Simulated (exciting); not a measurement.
# The Si K absorption edge of SiC from the Bethe–Salpeter equation

Moissanite 3C (SiC), cubic, space group F4̄3m (No. 216); a = 4.358 Å. The absorbing Si atom has four C at 1.89 Å as nearest neighbours. The Si K edge comes from the Bethe–Salpeter equation on PBE bands in exciting, an all-electron program, with 11 empty bands on 6 × 6 × 6 k-points and a Lorentzian half width of 0.45 eV. One curve leaves out the interaction between the excited electron and the core hole.

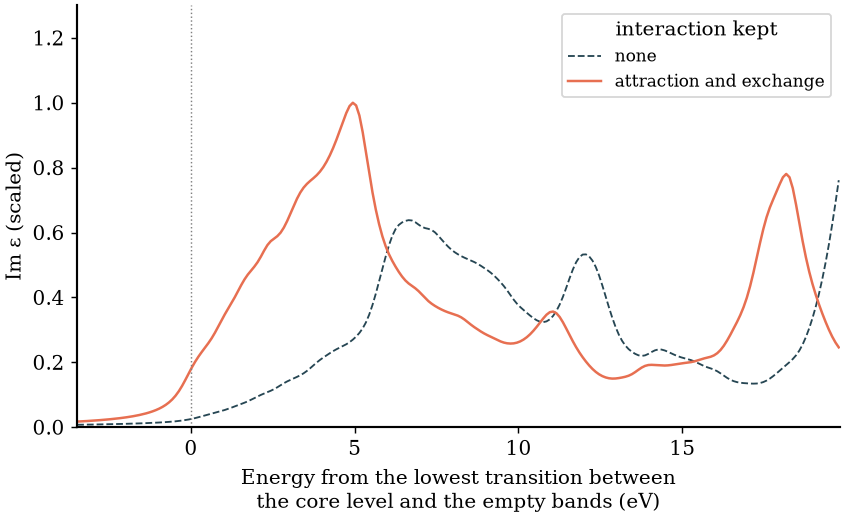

In the range drawn the curve without any interaction is highest at the end of the range, the one with the full interaction at 4.9 eV. Of the absorption drawn, the part below 3 eV rises from 4 to 17 %: the attraction between the electron and the hole moves weight down. The first bright line lies within 0.1 eV of the plot's zero. On 216 k-points such energies aren't converged. Leaving out the exchange part of the interaction changes the curve by at most 1 % of its height.

Unless a measurement is named, the values are calculated.

Measured cost of this study's runs, whether or not they are used above (exciting, PBE, LAPW, SiC, 2 atoms, k-mesh 6×6×6), on shared hosts:

| run | empty bands | hardware | runs | wall time |
| --- | --- | --- | --- | --- |
| SCF | – | 4 MPI ranks of Arm Neoverse V1 | 2 | 14 s each |
| core-level BSE | 11 | 4 MPI ranks of Arm Neoverse V1 | 1 | 11 min |
| independent-particle core spectrum, from stored matrix elements | 11 | 4 threads of Arm Neoverse V1 | 1 | 1.5 s |
| core-level BSE without exchange, from stored matrix elements | 11 | 4 threads of Arm Neoverse V1 | 1 | 57 s |

Each time is that of one step. Some steps read the files of earlier runs, which need not all be listed here.
